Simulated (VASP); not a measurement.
# Single-point calculation at one volume of an equation of state, with input and output: TbO2 (part 1 of 2)

TbO2 (Fm-3m, 3 atoms in the cell), computed with Kohn-Sham DFT of a periodic cell, LDA, VASP PAW PBE potentials, recommended, spin-polarised (VASP 6.6.1).

The structure derives from an entry of the Crystallography Open Database. Its volume is 1.03 times that of the source entry. It belongs to a series of runs on one base structure; here: grid = ENCUT=400 k=4x4x4 ISMEAR=0 SIGMA=0.05 PREC=Accurate EDIFF=1e-06 LREAL=False ADDGRID=False LASPH=True; volume scaled by 1.03.

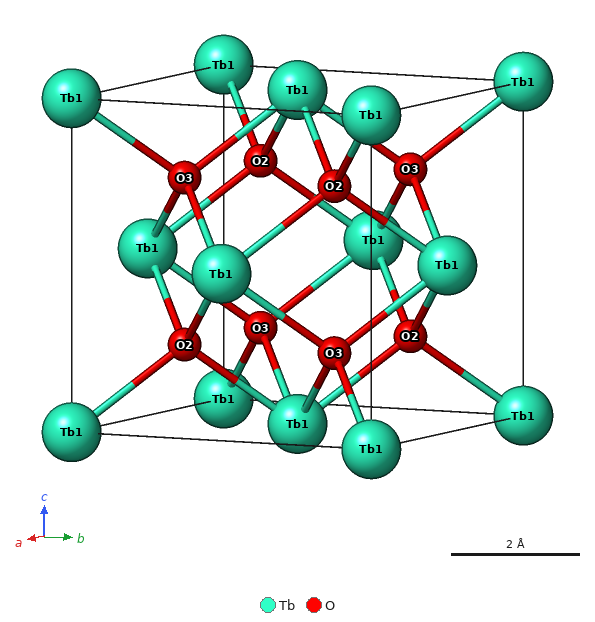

*The structure as given in the input (ball-and-stick view of the cell 4 times as large as that of the calculation, set on its symmetry axes, seen at an oblique angle; atoms are numbered from 1 in the order of the input).*

**INCAR**
```
  PREC = Accurate
  ENCUT = 400
  EDIFF = 1E-6
  ISMEAR = 0
  SIGMA = 0.05
  LREAL = F
  LASPH = T
  NELM = 100
  ALGO = Normal
  ISIF = 2
  LWAVE = F
  LCHARG = F
  ISPIN = 2
  MAGMOM = 6 0 0
  LORBIT = 11
  LMAXMIX = 6
  GGA = CA
  ADDGRID = F
```

**KPOINTS**
```
regular mesh
0
Gamma
  4 4 4
```

**POSCAR**
```
TbO2
1.0
    0.0000000000      2.6358432649      2.6358432649
    2.6358432649      0.0000000000      2.6358432649
    2.6358432649      2.6358432649      0.0000000000
Tb O
1 2
Direct
    0.0000000000      0.0000000000      0.0000000000
    0.7500000000      0.7500000000      0.7500000000
    0.2500000000      0.2500000000      0.2500000000
```

Launch command:
```bash
cat potpaw_PBE.64/Tb/POTCAR potpaw_PBE.64/O/POTCAR > POTCAR
mpirun -np 1 vasp_std > vasp.out
```

**OSZICAR**
```
N       E                     dE             d eps       ncg     rms          rms(c)
DAV:   1     0.188112118686E+03    0.18811E+03   -0.11575E+04   968   0.536E+03
DAV:   2    -0.107591965143E+02   -0.19887E+03   -0.15851E+03   948   0.494E+02
DAV:   3    -0.351156272074E+02   -0.24356E+02   -0.23893E+02  1036   0.142E+02
DAV:   4    -0.374175886095E+02   -0.23020E+01   -0.22958E+01  1348   0.310E+01
DAV:   5    -0.376709039271E+02   -0.25332E+00   -0.25326E+00  1240   0.994E+00    0.556E+01
DAV:   6    -0.623147426226E+02   -0.24644E+02   -0.24511E+02   900   0.259E+02    0.467E+02
DAV:   7    -0.427875042105E+02    0.19527E+02   -0.96523E+00  1168   0.562E+01    0.356E+02
DAV:   8    -0.311751154026E+02    0.11612E+02   -0.94072E+00  1098   0.725E+01    0.182E+02
DAV:   9    -0.333432166963E+02   -0.21681E+01   -0.12393E+01   862   0.195E+02    0.117E+02
DAV:  10    -0.459399371801E+02   -0.12597E+02   -0.11366E+02   872   0.278E+02    0.377E+02
[... 43 further cycles ...]
DAV:  54    -0.307100568320E+02    0.76086E-02   -0.68614E-03   870   0.423E+00    0.232E+00
DAV:  55    -0.307090796098E+02    0.97722E-03   -0.24272E-03  1252   0.790E-01    0.244E+00
DAV:  56    -0.307092811093E+02   -0.20150E-03   -0.99983E-04  1094   0.763E-01    0.475E+00
DAV:  57    -0.307085787893E+02    0.70232E-03   -0.38331E-03   860   0.362E+00    0.269E+00
DAV:  58    -0.307085505149E+02    0.28274E-04   -0.36450E-04  1184   0.293E-01    0.168E+00
DAV:  59    -0.307084538744E+02    0.96641E-04   -0.89037E-05  1142   0.424E-01    0.997E-01
DAV:  60    -0.307084747644E+02   -0.20890E-04   -0.20385E-05  1148   0.103E-01    0.664E-01
DAV:  61    -0.307084165788E+02    0.58186E-04   -0.11762E-04  1008   0.580E-01    0.763E-01
DAV:  62    -0.307084167957E+02   -0.21691E-06   -0.30095E-05  1190   0.643E-02    0.611E-01
DAV:  63    -0.307084163314E+02    0.46431E-06   -0.48321E-06   582   0.109E-01
   1 F= -.30708416E+02 E0= -.30708251E+02  d E =-.330793E-03  mag=     6.9958
```

**Parts of OUTCAR**
```
PREC = Accurate
   ENCUT = 400
   EDIFF = 1E-6
   ISMEAR = 0
   LREAL = F
   LASPH = T
   NELM = 100
   ISIF = 2
   ISPIN = 2
   LORBIT = 11
   GGA = CA

 Found      8 irreducible k-points:

 Following reciprocal coordinates:
            Coordinates               Weight
  0.000000  0.000000  0.000000      1.000000
  0.250000  0.000000  0.000000      8.000000
  0.500000  0.000000  0.000000      4.000000
  0.250000  0.250000  0.000000      6.000000
  0.500000  0.250000  0.000000     24.000000
 -0.250000  0.250000  0.000000     12.000000
   k-points           NKPTS =      8   k-points in BZ     NKDIM =      8   number of bands    NBANDS=     22
   number of dos      NEDOS =    301   number of ions     NIONS =      3
   total plane-waves  NPLWV =  13824
   dimension x,y,z NGX =    24 NGY =   24 NGZ =   24
   dimension x,y,z NGXF=    48 NGYF=   48 NGZF=   48
   ions per type =               1   2
   NGX,Y,Z   is equivalent  to a cutoff of  10.70, 10.70, 10.70 a.u.
   NGXF,Y,Z  is equivalent  to a cutoff of  21.41, 21.41, 21.41 a.u.
 SYSTEM =  unknown system
   PREC   = accura    normal or accurate (medium, high low for compatibility)
   ISTART =      0    job   : 0-new  1-cont  2-samecut
   ICHARG =      2    charge: 1-file 2-atom 10-const
   ISPIN  =      2    spin polarized calculation?
   LNONCOLLINEAR =      F non collinear calculations
   LSORBIT =      F    spin-orbit coupling
   LASPH  =      T    aspherical Exc in radial PAW
   ENCUT  =  400.0 eV  29.40 Ry    5.42 a.u.   6.08  6.08  6.08*2*pi/ulx,y,z
   NELM   =    100;   NELMIN=  2; NELMDL= -5     # of ELM steps
   EDIFF  = 0.1E-05   stopping-criterion for ELM
   LREAL  =      F    real-space projection
   EDIFFG = 0.1E-04   stopping-criterion for IOM
   NSW    =      0    number of steps for IOM
   IBRION =     -1    ionic relax: 0-MD 1-quasi-New 2-CG
   NFREE  =      0    steps in history (QN), initial steepest desc. (CG)
   ISIF   =      2    stress and relaxation
   ISYM   =      2    0-nonsym 1-usesym 2-fastsym
   POTIM  = 0.5000    time-step for ionic-motion
   TEBEG  =    0.0;   TEEND  =   0.0 temperature during run
   PSTRESS=    0.0 pullay stress
   NELECT =      31.0000    total number of electrons
   NUPDOWN=      -1.0000    fix difference up-down
   EMIN   =  10.00;   EMAX   =-10.00  energy-range for DOS
   EFERMI =   0.00;   METHOD = LEGACY
   ISMEAR =     0;   SIGMA  =   0.05  broadening in eV -4-tet -1-fermi 0-gaus
   EFERMI_NEDOS =   21; number of points for ismear=-14 and -15
   IALGO  =     38    algorithm
   IMIX   =      4    mixing-type and parameters
     AMIX     =   0.40;   BMIX     =  1.00
     AMIX_MAG =   1.60;   BMIX_MAG =  1.00
  volume/ion in A,a.u.               =      12.21        82.39
  Fermi-wavevector in a.u.,A,eV,Ry     =   1.548576  2.926384 32.627957  2.398087
  Thomas-Fermi vector in A             =   2.653506
   LORBIT       =     11    0 simple, 1 ext, 2 COOP (PROOUT), +10 PAW based schemes
   GGA     = CA    functional components
   LHFCALC =     F    Hartree Fock is set to
   AEXX    =    0.0000 exact exchange contribution
   IVDW    =     0    specifies the selected vdW correction
   LEPSILON=     F    determine dielectric tensor
   LRPA    =     F    only Hartree local field effects (RPA)
 spin polarized calculation
 Gauss-broadening in eV      SIGMA  =   0.05
  energy-cutoff  :      400.00
  volume of cell :       36.63
 maximum number of plane-waves:       684
   NGX = 13   NGY = 13   NGZ = 13

 number of electron      31.0000005 magnetization       6.9959151

 Free energy of the ion-electron system (eV)
  ---------------------------------------------------
  ext. energy  EPLUGINS =         0.00000000
  ---------------------------------------------------
  free energy    TOTEN  =       -30.70841633 eV

  energy without entropy =      -30.70808554  energy(sigma->0) =      -30.70825094

 E-fermi :   2.3277     XC(G=0): -12.1757     alpha+bet :-12.4233

 val. band max:        2.2678115736   @ k =   0.5000   0.5000   0.0000
 cond. band min:       2.3930559828   @ k =   0.5000   0.0000   0.0000
 fundamental gap:      0.1252444091
 Fermi energy:         2.3276710966

 spin component 1

 k-point     1 :       0.0000    0.0000    0.0000
  band No.  band energies     occupation
      1     -42.4150      1.00000
      2     -18.7075      1.00000
      3     -18.7075      1.00000
      4     -18.7075      1.00000
      5     -15.2527      1.00000
      6     -13.3138      1.00000
      7      -2.3704      1.00000
      8      -2.3704      1.00000
      9      -2.3704      1.00000
     10      -2.2766      1.00000
     11      -2.2766      1.00000
     12      -2.2766      1.00000
     13      -2.1065      1.00000
     14      -2.1065      1.00000
     15      -2.1065      1.00000
     16      -1.8183      1.00000
     17       1.8394      1.00000
     18       1.8394      1.00000
     19       1.8394      1.00000
     20       7.5436      0.00000
     21       7.5436      0.00000
     22       8.3765      0.00000

 k-point     2 :       0.2500    0.0000    0.0000
  band No.  band energies     occupation
      1     -42.3901      1.00000
      2     -19.4583      1.00000
      3     -18.7621      1.00000
      4     -18.7621      1.00000
      5     -14.4230      1.00000
      6     -13.4474      1.00000
      7      -2.3364      1.00000
      8      -2.3364      1.00000
      9      -2.2730      1.00000
     10      -2.2265      1.00000
     11      -2.2265      1.00000
     12      -2.2203      1.00000
     13      -2.1058      1.00000
     14      -1.7003      1.00000
     15      -1.7003      1.00000
     16      -0.7079      1.00000
     17       0.8079      1.00000
     18       1.2918      1.00000
     19       1.2918      1.00000
     20       8.1166      0.00000
     21       8.1166      0.00000
     22       9.6502      0.00000

 k-point     3 :       0.5000    0.0000    0.0000
  band No.  band energies     occupation
      1     -42.3650      1.00000
      2     -19.9909      1.00000
      3     -18.8155      1.00000
      4     -18.8155      1.00000
      5     -14.5087      1.00000
      6     -12.7639      1.00000
      7      -2.3145      1.00000
      8      -2.3145      1.00000
      9      -2.2482      1.00000
     10      -2.1056      1.00000
     11      -2.1056      1.00000
     12      -2.1041      1.00000
     13      -2.1026      1.00000
     14      -1.4440      1.00000
     15      -1.4440      1.00000
     16      -0.1125      1.00000
     17       0.4409      1.00000
     18       1.0745      1.00000
     19       1.0745      1.00000
     20       8.2570      0.00000
     21       8.2570      0.00000
     22      10.4784      0.00000

 k-point     4 :       0.2500    0.2500    0.0000
  band No.  band energies     occupation
      1     -42.3818      1.00000
      2     -19.5605      1.00000
      3     -18.8445      1.00000
      4     -18.8445      1.00000
      5     -13.8471      1.00000
      6     -13.8028      1.00000
      7      -2.3625      1.00000
      8      -2.3452      1.00000
      9      -2.3452      1.00000
     10      -2.2345      1.00000
     11      -2.1888      1.00000
     12      -2.1888      1.00000
     13      -2.1456      1.00000
     14      -1.4013      1.00000
     15      -1.4013      1.00000
     16      -0.7454      1.00000
     17      -0.1343      1.00000
     18       1.7563      1.00000
     19       1.7563      1.00000
     20       7.8847      0.00000
     21       8.3456      0.00000
     22      10.5876      0.00000

 k-point     5 :       0.5000    0.2500    0.0000
  band No.  band energies     occupation
      1     -42.3568      1.00000
      2     -19.8655      1.00000
      3     -19.2006      1.00000
      4     -18.8977      1.00000
      5     -13.8832      1.00000
      6     -13.0806      1.00000
      7      -2.4880      1.00000
      8      -2.3098      1.00000
      9      -2.2341      1.00000
     10      -2.1934      1.00000
     11      -2.1823      1.00000
     12      -2.1081      1.00000
     13      -2.1032      1.00000
     14      -1.7348      1.00000
     15      -0.7558      1.00000
     16      -0.6849      1.00000
     17       1.0110      1.00000
     18       1.2126      1.00000
     19       1.3795      1.00000
     20       7.7098      0.00000
     21       8.8003      0.00000
     22      10.5357      0.00000
```

Timing: the LDA equation of state behind this (3 atoms in its input) took 34 s of wall time on one MPI rank of Intel Xeon Platinum 8488C (Sapphire Rapids). The host was shared with other jobs, which can slow a run.
